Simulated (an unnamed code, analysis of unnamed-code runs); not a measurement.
# A hop of Na in LaBr3 (P6_3/m), charge +1, part 2 of 4

How high is the barrier when Na changes place in LaBr3 (P6_3/m)? The case: Na_i hop between interstitial places, charge +1, in a cell of 72 host atoms with 1 Na put in.

unnamed code; plane-wave PAW DFT, PBEsol; nudged elastic band between two relaxed defect structures at fixed charge in a uniform background.

So far: The structure; Relaxation of the start point, charge +1.

**3. Relaxation of the end point, charge +1**

Level of this step: plane-wave PAW DFT, PBEsol; relaxation of all atoms of a defect supercell at fixed charge in a uniform background (unnamed code).

The end point is relaxed in the same cell and settings, so that the two energies compare. Atoms more than 3.2 Å from the middle of the hop start where the first relaxation left them, the nearer ones on or close to their ideal places, with small random displacements.

Input file qp1.end/input.yaml:

```yaml
crystal:
  lattice:
    - [11.9114944, 6.87710455, 0.0]
    - [-11.91149445, 6.87710447, 0.0]
    - [0.0, 0.0, 13.31769232]
  atoms:
    - { symbol: La, position: [0.00051708, 0.33307433, 0.24959621] }
    - { symbol: La, position: [0.3325245, -0.00053465, 0.24957101] }
[... 30 atom lines left out ...]
    - { symbol: Br, position: [0.77131781, 0.92732642, 0.58365736] }
[... 6 atom lines left out ...]
    - { symbol: Br, position: [0.15606168, 0.22890744, 0.58364743] }
[... 2 atom lines left out ...]
    - { symbol: Br, position: [0.07266338, 0.84399554, 0.58372973] }
[... 8 atom lines left out ...]
    - { symbol: La, position: [0.00122498, 0.66393125, 0.75145676] }
[... 1 atom line left out ...]
    - { symbol: La, position: [0.66265059, -0.00109678, 0.75138226] }
[... 2 atom lines left out ...]
    - { symbol: Br, position: [0.77095423, 0.92836339, 0.91557446] }
[... 2 atom lines left out ...]
    - { symbol: Br, position: [0.84254837, 0.77127774, 0.75] }
    - { symbol: Br, position: [0.22872226, 0.07127063, 0.75] }
[... 2 atom lines left out ...]
    - { symbol: Br, position: [0.15737601, 0.22914344, 0.91552427] }
[... 2 atom lines left out ...]
    - { symbol: Br, position: [0.07181253, 0.84257344, 0.9156785] }
[... 4 atom lines left out ...]
    - { symbol: Br, position: [0.92872937, 0.15745163, 0.75] }
    - { symbol: Na, position: [0.0, 0.0, 0.8333] }
total_charge: 1
basis:
  ecutwfc: 420
  xc_grid: 2
hamiltonian:
  xc: pbesol
kpoints:
  mp_grid: { grid: [1, 1, 1], shift: [0.25, 0.25, 0.25] }
scf:
  occupations: { method: fixed }
  max_iter: 120
output:
  forces: true
relax:
  f_tol: 0.02
  max_steps: 70
  random_displacement: { amplitude: 0.01, seed: 8165 }
```

Started as:

```bash
$ dft run input.yaml --threads 4 --pin off --max-ram 14131MiB --backend cpu --events-out ev --progress --plain --runs-dir out
```

Numbers of over 12 decimals in the logs are rounded to 6 here.

Log:

```text
[...]
Crystal: 73 atoms, lattice volume = 2181.880 Å³
Basis set: ecut = 420 eV, 42573 PW (Γ), exchange–correlation on 192×192×180 points (8 copies of the dense FFT grid, shifted against one another)
Bands: 365, of which v1, the nominal top of the filled ones, is band 292 counted from 1 (291 counted from 0)
Symmetry: 1 space group operations
k-points: 1
[...]
SCF iter   1: F=—  HF=-260303.247308 eV  |F-HF|=—  |Δ(HF+E_count)|=         —  Δρ=3.65e-3  dr2=4.65e-1  ethr=1.77e-3  ⟨swp⟩=7.0  Hψ=1502  notcnv=0  defer=45
[...]
SCF iter   6: F=-260303.246428 eV  HF=-260303.246422 eV  |F-HF|=6.18e-6  |Δ(HF+E_count)|=   3.33e-5  Δρ=9.69e-6  dr2=3.36e-6  ethr=1.71e-9  ⟨swp⟩=4.0  Hψ=1226  notcnv=0
SCF 1 converged in 6 iterations: F = -260303.246428 eV  dr2 = 3.36e-6
[...]
max |Σ_I F_I| component: 1.28e-4 eV/Å
--- Relaxed structure (4 steps of the walk, 3 accepted, 0 SCFs on fresh bases) ---
  F+E_penalty+E_count = -260303.35391710 eV   max|allowed force component| = 3.924e-3 eV/Å
  atoms:
    - { symbol: La, position: [0.000305, 0.333184, 0.250323] }
    - { symbol: La, position: [0.332896, -0.000170, 0.250327] }
[...]
- { symbol: Br, position: [0.770848, 0.928212, 0.584381] }
[...]
- { symbol: Br, position: [0.157320, 0.229327, 0.584345] }
[...]
- { symbol: Br, position: [0.071965, 0.842767, 0.584389] }
[...]
- { symbol: Br, position: [0.771417, 0.927281, 0.916254] }
    [... 2 atoms left out ...]
    - { symbol: Br, position: [0.844246, 0.771429, 0.750391] }
    - { symbol: Br, position: [0.228642, 0.072885, 0.750367] }
    [... 2 atoms left out ...]
    - { symbol: Br, position: [0.155767, 0.228686, 0.916267] }
    [... 2 atoms left out ...]
    - { symbol: Br, position: [0.072882, 0.844289, 0.916291] }
    [... 4 atoms left out ...]
    - { symbol: Br, position: [0.927161, 0.155912, 0.750414] }
    - { symbol: Na, position: [1.9068436998907602e-5, 0.000119, 0.832911] }
[key lines of the parts left out:]
SCF converged after 6 iterations
Free energy (F): -260303.353917 eV
Fermi energy:    4.763886 eV
```

Elapsed: 2.2 min, on 4 threads of Arm Neoverse V2, shared host; peak memory 3.9 GiB; 8.4 min of CPU time.

The steps of the relaxation:

```csv
step,energy less that of the first step (eV),largest force component (eV/Å)
1,0.0000,0.4360
2,0.0034,0.5808
3,-0.1060,0.0248
4,-0.1075,0.0039
```

Relaxation step 2 was tried and not accepted.

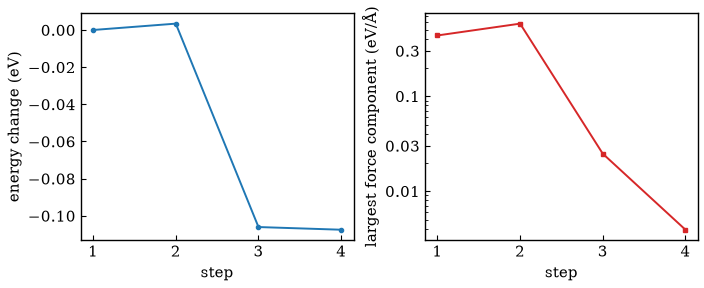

Energy and largest force along the relaxation.

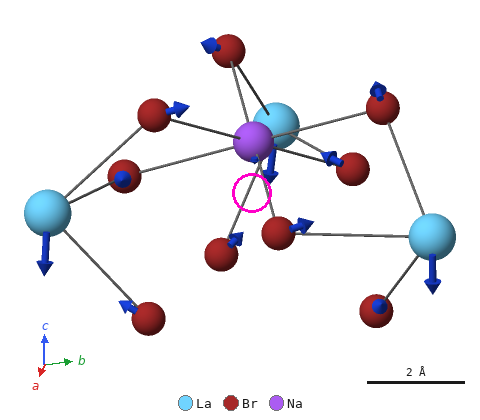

Displacements in the relaxation from the typed sites near the centre, exaggerated; the longest in the cell stands for 0.05 Å. A ring marks the middle of the ideal hop wherever no atom is near it.

The atoms that moved most (Å, from the sites as typed, ahead of the random displacement):

```csv
atom,dx,dy,dz,length
La51,0.034,-0.038,-0.007,0.052
La49,-0.049,-0.012,-0.006,0.051
La50,0.013,0.048,-0.006,0.050
La25,0.048,0.008,-0.008,0.049
La26,-0.016,-0.044,-0.007,0.047
La27,-0.031,0.034,-0.009,0.047
La52,0.003,0.001,-0.037,0.037
La54,0.001,-0.003,-0.037,0.037
```

Neighbours of Na73 at the end:

```csv
atom,distance (Å)
Br72,2.992
Br61,2.992
Br60,2.992
Br64,2.995
Br57,2.995
Br67,2.997
Br33,4.330
Br40,4.331
Br43,4.331
Br24,4.339
Br13,4.340
Br12,4.340
```

Numbers from this step:

```yaml
free_energy: -260303.3539 eV
r_m_s_move_of_the_farther_half_of_the_atoms: 0.01660 Å
largest_move_from_the_ideal_geometry_of_this_structure_a_common_shift_of_the_far_atoms_taken_out: 0.05431 Å
```

The relaxation gained 0.107 eV and ended with a largest force component of 0.0039 eV/Å. The end lies within 1 meV of the start.

(Continued in part 3 of 4.)

[Logs are printed without paths, hosts, clocks, repeated set-up lines and the standing remarks that a program may print on its own settings, such as how far it seeks lower states.]

[Hosts, paths, dates, database ids (printed as entryN), source tags and the programs' standing remarks are cut or masked in the printed files.]
